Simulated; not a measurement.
# AlN (P6_3mc): the host for defect calculations, part 3 of 3

Aim: the runs on the perfect crystal AlN (P6_3mc) that a defect calculation needs first.

Plane-wave PAW DFT, r2SCAN; relaxation of the host's cell and atoms (the session's first sound run).

So far: The starting structure; Host cell relaxation; Defect free supercell relaxed from its symmetric sites.

**4. Defect free supercell relaxed from displaced atoms**

This step: plane-wave PAW DFT, r2SCAN; relaxation of the defect-free supercell from random displacements, a test of the host's stability.

pristine.rattled/input.yaml reads:

```yaml
crystal:
  lattice:
    - [9.3202209214, 5.3810320579, 0.0]
    - [-9.3202209214, 5.3810320579, 0.0]
    - [0.0, 0.0, 9.9569092595]
  atoms:
    - { symbol: Al, position: [0.0, 0.1666666666, 0.2485912109] }
    - { symbol: Al, position: [0.1666666666, 0.0, 0.2485912109] }
    - { symbol: Al, position: [0.3333333334, 0.3333333334, 0.2485912109] }
    - { symbol: Al, position: [0.0, 0.3333333334, 0.4985912109] }
    - { symbol: Al, position: [0.1666666666, 0.1666666666, 0.4985912109] }
    - { symbol: Al, position: [0.3333333334, 0.0, 0.4985912109] }
    - { symbol: "N", position: [0.0, 0.3333333334, 0.1894087891] }
    - { symbol: "N", position: [0.1666666666, 0.1666666666, 0.1894087891] }
    - { symbol: "N", position: [0.3333333334, 0.0, 0.1894087891] }
    - { symbol: "N", position: [0.0, 0.1666666666, 0.4394087891] }
    - { symbol: "N", position: [0.1666666666, 0.0, 0.4394087891] }
    - { symbol: "N", position: [0.3333333334, 0.3333333334, 0.4394087891] }
    - { symbol: Al, position: [0.0, 0.1666666666, 0.7485912109] }
    - { symbol: Al, position: [0.1666666666, 0.0, 0.7485912109] }
    - { symbol: Al, position: [0.3333333334, 0.3333333334, 0.7485912109] }
    - { symbol: Al, position: [0.0, 0.3333333334, 0.9985912109] }
    - { symbol: Al, position: [0.1666666666, 0.1666666666, 0.9985912109] }
    - { symbol: Al, position: [0.3333333334, 0.0, 0.9985912109] }
    - { symbol: "N", position: [0.0, 0.3333333334, 0.6894087891] }
    - { symbol: "N", position: [0.1666666666, 0.1666666666, 0.6894087891] }
    - { symbol: "N", position: [0.3333333334, 0.0, 0.6894087891] }
    - { symbol: "N", position: [0.0, 0.1666666666, 0.9394087891] }
    - { symbol: "N", position: [0.1666666666, 0.0, 0.9394087891] }
    - { symbol: "N", position: [0.3333333334, 0.3333333334, 0.9394087891] }
    - { symbol: Al, position: [0.0, 0.6666666666, 0.2485912109] }
    - { symbol: Al, position: [0.1666666666, 0.5, 0.2485912109] }
    - { symbol: Al, position: [0.3333333334, 0.8333333333, 0.2485912109] }
    - { symbol: Al, position: [0.0, 0.8333333333, 0.4985912109] }
    - { symbol: Al, position: [0.1666666666, 0.6666666666, 0.4985912109] }
    - { symbol: Al, position: [0.3333333334, 0.5, 0.4985912109] }
    - { symbol: "N", position: [0.0, 0.8333333333, 0.1894087891] }
    - { symbol: "N", position: [0.1666666666, 0.6666666666, 0.1894087891] }
    - { symbol: "N", position: [0.3333333334, 0.5, 0.1894087891] }
    - { symbol: "N", position: [0.0, 0.6666666666, 0.4394087891] }
    - { symbol: "N", position: [0.1666666666, 0.5, 0.4394087891] }
    - { symbol: "N", position: [0.3333333334, 0.8333333333, 0.4394087891] }
    - { symbol: Al, position: [0.0, 0.6666666666, 0.7485912109] }
    - { symbol: Al, position: [0.1666666666, 0.5, 0.7485912109] }
    - { symbol: Al, position: [0.3333333334, 0.8333333333, 0.7485912109] }
    - { symbol: Al, position: [0.0, 0.8333333333, 0.9985912109] }
    - { symbol: Al, position: [0.1666666666, 0.6666666666, 0.9985912109] }
    - { symbol: Al, position: [0.3333333334, 0.5, 0.9985912109] }
    - { symbol: "N", position: [0.0, 0.8333333333, 0.6894087891] }
    - { symbol: "N", position: [0.1666666666, 0.6666666666, 0.6894087891] }
    - { symbol: "N", position: [0.3333333334, 0.5, 0.6894087891] }
    - { symbol: "N", position: [0.0, 0.6666666666, 0.9394087891] }
    - { symbol: "N", position: [0.1666666666, 0.5, 0.9394087891] }
    - { symbol: "N", position: [0.3333333334, 0.8333333333, 0.9394087891] }
    - { symbol: Al, position: [0.5, 0.1666666666, 0.2485912109] }
    - { symbol: Al, position: [0.6666666666, 0.0, 0.2485912109] }
    - { symbol: Al, position: [0.8333333333, 0.3333333334, 0.2485912109] }
    - { symbol: Al, position: [0.5, 0.3333333334, 0.4985912109] }
    - { symbol: Al, position: [0.6666666666, 0.1666666666, 0.4985912109] }
    - { symbol: Al, position: [0.8333333333, 0.0, 0.4985912109] }
    - { symbol: "N", position: [0.5, 0.3333333334, 0.1894087891] }
    - { symbol: "N", position: [0.6666666666, 0.1666666666, 0.1894087891] }
    - { symbol: "N", position: [0.8333333333, 0.0, 0.1894087891] }
    - { symbol: "N", position: [0.5, 0.1666666666, 0.4394087891] }
    - { symbol: "N", position: [0.6666666666, 0.0, 0.4394087891] }
    - { symbol: "N", position: [0.8333333333, 0.3333333334, 0.4394087891] }
    - { symbol: Al, position: [0.5, 0.1666666666, 0.7485912109] }
    - { symbol: Al, position: [0.6666666666, 0.0, 0.7485912109] }
    - { symbol: Al, position: [0.8333333333, 0.3333333334, 0.7485912109] }
    - { symbol: Al, position: [0.5, 0.3333333334, 0.9985912109] }
    - { symbol: Al, position: [0.6666666666, 0.1666666666, 0.9985912109] }
    - { symbol: Al, position: [0.8333333333, 0.0, 0.9985912109] }
    - { symbol: "N", position: [0.5, 0.3333333334, 0.6894087891] }
    - { symbol: "N", position: [0.6666666666, 0.1666666666, 0.6894087891] }
    - { symbol: "N", position: [0.8333333333, 0.0, 0.6894087891] }
    - { symbol: "N", position: [0.5, 0.1666666666, 0.9394087891] }
    - { symbol: "N", position: [0.6666666666, 0.0, 0.9394087891] }
    - { symbol: "N", position: [0.8333333333, 0.3333333334, 0.9394087891] }
    - { symbol: Al, position: [0.5, 0.6666666666, 0.2485912109] }
    - { symbol: Al, position: [0.6666666666, 0.5, 0.2485912109] }
    - { symbol: Al, position: [0.8333333333, 0.8333333333, 0.2485912109] }
    - { symbol: Al, position: [0.5, 0.8333333333, 0.4985912109] }
    - { symbol: Al, position: [0.6666666666, 0.6666666666, 0.4985912109] }
    - { symbol: Al, position: [0.8333333333, 0.5, 0.4985912109] }
    - { symbol: "N", position: [0.5, 0.8333333333, 0.1894087891] }
    - { symbol: "N", position: [0.6666666666, 0.6666666666, 0.1894087891] }
    - { symbol: "N", position: [0.8333333333, 0.5, 0.1894087891] }
    - { symbol: "N", position: [0.5, 0.6666666666, 0.4394087891] }
    - { symbol: "N", position: [0.6666666666, 0.5, 0.4394087891] }
    - { symbol: "N", position: [0.8333333333, 0.8333333333, 0.4394087891] }
    - { symbol: Al, position: [0.5, 0.6666666666, 0.7485912109] }
    - { symbol: Al, position: [0.6666666666, 0.5, 0.7485912109] }
    - { symbol: Al, position: [0.8333333333, 0.8333333333, 0.7485912109] }
    - { symbol: Al, position: [0.5, 0.8333333333, 0.9985912109] }
    - { symbol: Al, position: [0.6666666666, 0.6666666666, 0.9985912109] }
    - { symbol: Al, position: [0.8333333333, 0.5, 0.9985912109] }
    - { symbol: "N", position: [0.5, 0.8333333333, 0.6894087891] }
    - { symbol: "N", position: [0.6666666666, 0.6666666666, 0.6894087891] }
    - { symbol: "N", position: [0.8333333333, 0.5, 0.6894087891] }
    - { symbol: "N", position: [0.5, 0.6666666666, 0.9394087891] }
    - { symbol: "N", position: [0.6666666666, 0.5, 0.9394087891] }
    - { symbol: "N", position: [0.8333333333, 0.8333333333, 0.9394087891] }
basis:
  ecutwfc: 500
  xc_grid: 2
hamiltonian:
  xc: r2scan
kpoints:
  mp_grid: { grid: [1, 1, 1] }
scf:
  occupations: { method: fermi_dirac, width: 0.01 }
  max_iter: 80
output:
  forces: true
relax:
  f_tol: 0.01
  max_steps: 120
  random_displacement: { amplitude: 0.08, seed: 57 }
checkpoint:
  write: "../pristine.rattled.run"
  compress: false
  write_wavefunctions: false
  write_every: 100000
```

Run with:

```sh
$ dft run input.yaml --threads 4 --pin off --max-ram 7536MiB --backend cpu --events-out ev --progress --plain --runs-dir out
```

Numbers of over 12 decimals in the logs are rounded to 6 here.

The program printed:

```text
[...]
Crystal: 96 atoms, lattice volume = 998.726 Å³
Basis set: ecut = 500 eV, 25387 PW (Γ), exchange–correlation on 160×160×150 points (8 copies of the dense FFT grid, shifted against one another)
Bands: 288, of which v1, the nominal top of the filled ones, is band 192 counted from 1 (191 counted from 0)
Symmetry: 1 space group operations
k-points: 1
[...]
SCF iter   1: F=—  HF=-44556.296680 eV  |F-HF|=—  |Δ(HF+E_count)|=         —  Δρ=7.04e-3  dr2=5.55e-1  dr2_τ=7.76e0  ethr=1.77e-3  ⟨swp⟩=6.0  Hψ=1327  notcnv=0  defer=46
[...]
SCF iter   7: F=-44559.673957 eV  HF=-44559.673957 eV  |F-HF|=2.35e-8  |Δ(HF+E_count)|=   2.20e-7  Δρ=7.29e-6  dr2=4.50e-7  dr2_τ=3.58e-8  ethr=6.51e-10  ⟨swp⟩=4.0  Hψ=618  notcnv=0
SCF 1 converged in 7 iterations: F = -44559.673957 eV  dr2 = 4.50e-7
[...]
relax step   1: F+E_penalty+E_count = -44559.67395683 eV  Δ(F+E_penalty+E_count) = +0.000e0 eV  max|allowed force component| = 4.280e0 eV/Å  Δτ_max = 0.0000 Å  (7 SCF iters, dr2 threshold 2.50e-6 eV, accepted)
[...]
relax step   2: F+E_penalty+E_count = -44564.69447878 eV  Δ(F+E_penalty+E_count) = -5.021e0 eV  max|allowed force component| = 2.006e0 eV/Å  Δτ_max = 0.0964 Å  (6 SCF iters, dr2 threshold 1.00e-4 eV, accepted)
relax step   3: F+E_penalty+E_count = -44566.90078838 eV  Δ(F+E_penalty+E_count) = -2.206e0 eV  max|allowed force component| = 3.980e-2 eV/Å  Δτ_max = 0.0854 Å  (6 SCF iters, dr2 threshold 1.00e-4 eV, accepted)
relax step   4: F+E_penalty+E_count = -44566.90079054 eV  Δ(F+E_penalty+E_count) = -2.156e-6 eV  max|allowed force component| = 3.979e-2 eV/Å  Δτ_max = 0.0000 Å  (4 SCF iters, accepted)
relax step   5: F+E_penalty+E_count = -44566.90153205 eV  Δ(F+E_penalty+E_count) = -7.415e-4 eV  max|allowed force component| = 6.331e-3 eV/Å  Δτ_max = 0.0028 Å  (5 SCF iters, accepted)
SCF iter   1: F=—  HF=-44566.901555 eV  |F-HF|=—  |Δ(HF+E_count)|=         —  Δρ=3.12e-5  dr2=9.91e-6  dr2_τ=4.38e-6  ethr=1.87e-8  ⟨swp⟩=2.0  Hψ=455  notcnv=0  defer=21
[...]
SCF iter   4: F=-44566.901553 eV  HF=-44566.901553 eV  |F-HF|=5.27e-9  |Δ(HF+E_count)|=   7.79e-8  Δρ=8.02e-7  dr2=1.42e-8  dr2_τ=6.58e-10  ethr=2.60e-11  ⟨swp⟩=2.0  Hψ=752  notcnv=0
SCF 6 converged in 4 iterations: F = -44566.901553 eV  dr2 = 1.42e-8
relax step   6: F+E_penalty+E_count = -44566.90155314 eV  Δ(F+E_penalty+E_count) = -2.109e-5 eV  max|allowed force component| = 1.836e-3 eV/Å  Δτ_max = 0.0003 Å  (4 SCF iters, accepted)
[...]
SCF iter   2: F=-44566.901553 eV  HF=-44566.901553 eV  |F-HF|=1.43e-9  |Δ(HF+E_count)|=  4.87e-10  Δρ=5.32e-7  dr2=5.63e-9  dr2_τ=1.16e-10  ethr=3.68e-12  ⟨swp⟩=2.0  Hψ=484  notcnv=0
SCF 7 converged in 2 iterations: F = -44566.901553 eV  dr2 = 5.63e-9
SCF converged after 2 iterations
Free energy (F): -44566.901553 eV
[...]
Internal energy: -44566.901553 eV  (E = F + TS)
E sigma→0 (E₀):  -44566.901553 eV
Fermi energy:    9.374046 eV
[...]
--- Forces (eV/Å), atoms counted from 1 ---
  atom   1  Al     0.00002301    -0.00008789     0.00163928
  atom   2  Al    -0.00010838    -0.00005364     0.00188249
  atom   3  Al    -0.00015223    -0.00001905     0.00151406
  atom   4  Al    -0.00007175     0.00018463    -0.00123468
  atom   5  Al     0.00019547     0.00011256    -0.00133028
  atom   6  Al    -0.00012631    -0.00007173    -0.00134316
  atom   7  N      0.00008205     0.00022935     0.00029990
  atom   8  N      0.00014434    -0.00005958     0.00020939
  atom   9  N     -0.00000777    -0.00011529     0.00025622
  atom  10  N      0.00001482    -0.00006623    -0.00003133
  atom  11  N      0.00002952     0.00003948    -0.00005003
  atom  12  N      0.00011769     0.00005344     0.00016758
  atom  13  Al     0.00007568     0.00006095     0.00155998
  atom  14  Al    -0.00009229    -0.00000363     0.00140030
  atom  15  Al    -0.00005746     0.00001427     0.00155750
  atom  16  Al    -0.00014087     0.00000298    -0.00141339
  atom  17  Al    -0.00008938     0.00036400    -0.00136670
  atom  18  Al     0.00002307     0.00001422    -0.00128668
  atom  19  N     -0.00009998    -0.00012096     0.00029806
  atom  20  N      0.00002513    -0.00001573     0.00023705
  atom  21  N     -0.00007446    -0.00022899     0.00029670
  atom  22  N      0.00004000    -0.00017235     0.00011534
  atom  23  N      0.00012888    -0.00000935     0.00006305
  atom  24  N      0.00010640    -0.00004829     0.00003889
  atom  25  Al     0.00007457    -0.00014878     0.00192856
  atom  26  Al    -0.00002291    -0.00007256     0.00173932
  atom  27  Al     0.00007238    -0.00001688     0.00155726
  atom  28  Al     0.00012657     0.00001723    -0.00124283
  atom  29  Al    -0.00001694    -0.00030821    -0.00127247
  atom  30  Al     0.00001540     0.00003020    -0.00164757
  atom  31  N      0.00005805     0.00015664     0.00021959
  atom  32  N     -0.00000689     0.00009941     0.00020731
  atom  33  N     -0.00005920    -0.00016078     0.00024586
  atom  34  N     -0.00001855     0.00010125    -0.00002707
  atom  35  N      0.00002817     0.00000430    -0.00005110
  atom  36  N     -0.00004537     0.00007144    -0.00019174
  atom  37  Al     0.00004121     0.00000869     0.00146928
  atom  38  Al     0.00016320     0.00003718     0.00149190
  atom  39  Al     0.00006607     0.00018870     0.00171073
  atom  40  Al    -0.00007746    -0.00011076    -0.00131250
[...]
atom  85  Al    -0.00005337     0.00003142     0.00166142
  atom  86  Al    -0.00002177    -0.00012870     0.00156353
  atom  87  Al     0.00005732     0.00003479     0.00180315
  atom  88  Al     0.00013349     0.00007717    -0.00140351
  atom  89  Al    -0.00015577    -0.00008172    -0.00155931
  atom  90  Al     0.00000624    -0.00009000    -0.00116354
  atom  91  N      0.00001681    -0.00013007     0.00029257
  atom  92  N     -0.00002441    -0.00007511     0.00021934
  atom  93  N     -0.00001933     0.00018167     0.00020861
  atom  94  N      0.00002677    -0.00008830    -0.00005244
  atom  95  N      0.00003055     0.00000705     0.00000965
  atom  96  N     -0.00010574    -0.00003838     0.00002779
  max |Σ_I F_I| component: 1.18e-2 eV/Å
--- Relaxed structure (6 steps of the walk, 6 accepted, 0 SCFs on fresh bases) ---
  F+E_penalty+E_count = -44566.90155314 eV   max|allowed force component| = 1.836e-3 eV/Å
  atoms:
    - { symbol: Al, position: [-0.000217, 0.166746, 0.249086] }
    - { symbol: Al, position: [0.166450, 7.963396486390661e-5, 0.249084] }
    - { symbol: Al, position: [0.333116, 0.333413, 0.249087] }
    - { symbol: Al, position: [-0.000217, 0.333413, 0.499141] }
    - { symbol: Al, position: [0.166448, 0.166746, 0.499141] }
    - { symbol: Al, position: [0.333118, 7.994705026856397e-5, 0.499141] }
    - { symbol: N, position: [-0.000218, 0.333413, 0.190000] }
    - { symbol: N, position: [0.166448, 0.166745, 0.190000] }
    - { symbol: N, position: [0.333119, 8.005017356887967e-5, 0.190000] }
    - { symbol: N, position: [-0.000217, 0.166745, 0.439979] }
    - { symbol: N, position: [0.166449, 7.982159098809949e-5, 0.439978] }
    - { symbol: N, position: [0.333117, 0.333414, 0.439979] }
    - { symbol: Al, position: [-0.000218, 0.166746, 0.749086] }
    - { symbol: Al, position: [0.166450, 7.893773417981531e-5, 0.749086] }
    - { symbol: Al, position: [0.333117, 0.333413, 0.749087] }
    - { symbol: Al, position: [-0.000216, 0.333414, 0.999142] }
    - { symbol: Al, position: [0.166448, 0.166745, 0.999141] }
    - { symbol: Al, position: [0.333118, 7.991863978704106e-5, 0.999141] }
    - { symbol: N, position: [-0.000216, 0.333414, 0.690000] }
    - { symbol: N, position: [0.166448, 0.166745, 0.690001] }
    - { symbol: N, position: [0.333119, 7.972591288793462e-5, 0.690000] }
    - { symbol: N, position: [-0.000217, 0.166746, 0.939978] }
    - { symbol: N, position: [0.166449, 7.986656492101063e-5, 0.939978] }
    - { symbol: N, position: [0.333117, 0.333414, 0.939980] }
    - { symbol: Al, position: [-0.000218, 0.666746, 0.249084] }
    - { symbol: Al, position: [0.166450, 0.500080, 0.249086] }
    - { symbol: Al, position: [0.333117, 0.833413, 0.249087] }
    - { symbol: Al, position: [-0.000217, 0.833413, 0.499140] }
    - { symbol: Al, position: [0.166450, 0.666747, 0.499141] }
    - { symbol: Al, position: [0.333117, 0.500080, 0.499144] }
    - { symbol: N, position: [-0.000218, 0.833414, 0.189999] }
    - { symbol: N, position: [0.166448, 0.666745, 0.190000] }
    - { symbol: N, position: [0.333120, 0.500080, 0.190001] }
    - { symbol: N, position: [-0.000218, 0.666744, 0.439978] }
    - { symbol: N, position: [0.166449, 0.500080, 0.439979] }
    - { symbol: N, position: [0.333117, 0.833414, 0.439980] }
    - { symbol: Al, position: [-0.000218, 0.666745, 0.749086] }
    - { symbol: Al, position: [0.166449, 0.500079, 0.749087] }
    - { symbol: Al, position: [0.333116, 0.833412, 0.749086] }
    - { symbol: Al, position: [-0.000216, 0.833414, 0.999140] }
    - { symbol: Al, position: [0.166450, 0.666746, 0.999141] }
    - { symbol: Al, position: [0.333117, 0.500080, 0.999143] }
    - { symbol: N, position: [-0.000217, 0.833413, 0.689999] }
    - { symbol: N, position: [0.166448, 0.666744, 0.690001] }
    - { symbol: N, position: [0.333118, 0.500080, 0.690001] }
    - { symbol: N, position: [-0.000217, 0.666745, 0.939979] }
    - { symbol: N, position: [0.166450, 0.500081, 0.939979] }
    - { symbol: N, position: [0.333118, 0.833415, 0.939979] }
    - { symbol: Al, position: [0.499783, 0.166745, 0.249087] }
    - { symbol: Al, position: [0.666450, 7.954858635988993e-5, 0.249086] }
    - { symbol: Al, position: [0.833116, 0.333413, 0.249087] }
    - { symbol: Al, position: [0.499784, 0.333414, 0.499141] }
    - { symbol: Al, position: [0.666450, 0.166746, 0.499143] }
    - { symbol: Al, position: [0.833117, 7.982765351249865e-5, 0.499142] }
    - { symbol: N, position: [0.499782, 0.333414, 0.190002] }
    - { symbol: N, position: [0.666448, 0.166744, 0.190001] }
    - { symbol: N, position: [0.833118, 7.938936526286078e-5, 0.190001] }
    - { symbol: N, position: [0.499783, 0.166744, 0.439979] }
    - { symbol: N, position: [0.666449, 7.996992076636511e-5, 0.439979] }
    - { symbol: N, position: [0.833117, 0.333413, 0.439980] }
    - { symbol: Al, position: [0.499783, 0.166745, 0.749086] }
    - { symbol: Al, position: [0.666450, 7.8989337401969e-5, 0.749087] }
    - { symbol: Al, position: [0.833116, 0.333413, 0.749085] }
    - { symbol: Al, position: [0.499783, 0.333413, 0.999144] }
    - { symbol: Al, position: [0.666450, 0.166745, 0.999142] }
    - { symbol: Al, position: [0.833118, 7.94884771433968e-5, 0.999142] }
    - { symbol: N, position: [0.499783, 0.333414, 0.690000] }
    - { symbol: N, position: [0.666448, 0.166744, 0.690001] }
    - { symbol: N, position: [0.833118, 7.935121855584537e-5, 0.690000] }
    - { symbol: N, position: [0.499783, 0.166744, 0.939979] }
    - { symbol: N, position: [0.666449, 7.895671343194355e-5, 0.939979] }
    - { symbol: N, position: [0.833118, 0.333415, 0.939979] }
    - { symbol: Al, position: [0.499784, 0.666746, 0.249088] }
    - { symbol: Al, position: [0.666449, 0.500080, 0.249086] }
    - { symbol: Al, position: [0.833117, 0.833413, 0.249087] }
    - { symbol: Al, position: [0.499782, 0.833414, 0.499142] }
    - { symbol: Al, position: [0.666450, 0.666746, 0.499143] }
    - { symbol: Al, position: [0.833117, 0.500079, 0.499142] }
    - { symbol: N, position: [0.499784, 0.833414, 0.190001] }
    - { symbol: N, position: [0.666448, 0.666746, 0.190001] }
    - { symbol: N, position: [0.833117, 0.500079, 0.190000] }
    - { symbol: N, position: [0.499783, 0.666745, 0.439980] }
    - { symbol: N, position: [0.666449, 0.500080, 0.439979] }
    - { symbol: N, position: [0.833118, 0.833414, 0.439979] }
    - { symbol: Al, position: [0.499783, 0.666746, 0.749087] }
    - { symbol: Al, position: [0.666449, 0.500079, 0.749087] }
    - { symbol: Al, position: [0.833117, 0.833413, 0.749085] }
    - { symbol: Al, position: [0.499783, 0.833413, 0.999143] }
    - { symbol: Al, position: [0.666451, 0.666747, 0.999143] }
    - { symbol: Al, position: [0.833117, 0.500080, 0.999140] }
    - { symbol: N, position: [0.499783, 0.833414, 0.690000] }
    - { symbol: N, position: [0.666448, 0.666745, 0.690001] }
    - { symbol: N, position: [0.833117, 0.500078, 0.690000] }
    - { symbol: N, position: [0.499784, 0.666746, 0.939980] }
    - { symbol: N, position: [0.666449, 0.500079, 0.939980] }
    - { symbol: N, position: [0.833119, 0.833414, 0.939978] }
```

Wall time 34 s (4 threads of Intel Xeon Platinum 8488C (Sapphire Rapids), shared host); peak memory 1.6 GiB.

Relaxation path:

```
step  energy less that of the first step (eV)  largest force component (eV/Å)
   1                                   0.0000                          4.2796
   2                                  -5.0205                          2.0059
   3                                  -7.2268                          0.0398
   4                                  -7.2268                          0.0398
   5                                  -7.2276                          0.0063
   6                                  -7.2276                          0.0018
```

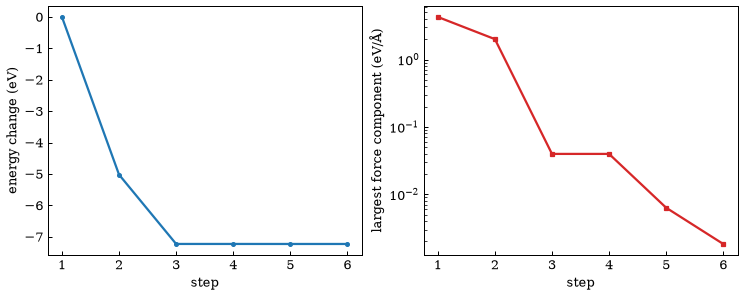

Energy and largest force along the relaxation.

The relaxation ends 75 meV an atom lower than the displaced start, with a largest force component of 0.0018 eV/Å.

**5. Summary of results**

| Property | Result |
| --- | --- |
| primitive cell vectors, lengths | 3.107, 3.107, 4.978 Å |
| supercell relaxed in its symmetry less the displaced and relaxed one | 0.000 eV |

In words: Step 2: The cell shrank by 0.6 % in volume. Step 4: The energy fell by 7.228 eV from the randomly displaced start; the atoms end within 0.005 Å of the sites as typed, once the mean shift is taken out. The displaced cell ends within 0.01 eV of the symmetric one relaxed in its symmetry, so no lower structure shows in this supercell. All at zero temperature.

[Logs are printed without paths, hosts, clocks, repeated set-up lines and the standing remarks that a program may print on its own settings, such as how far it seeks lower states.]

[Hosts, paths, dates, database ids (printed as entryN), source tags and the programs' standing remarks are cut or masked in the printed files.]

[Runs of the host that timed out are not shown.]

[For some hosts the program warned that the k-mesh of the response run may be too coarse for force constants and the static dielectric constant; such warnings are not always shown.]
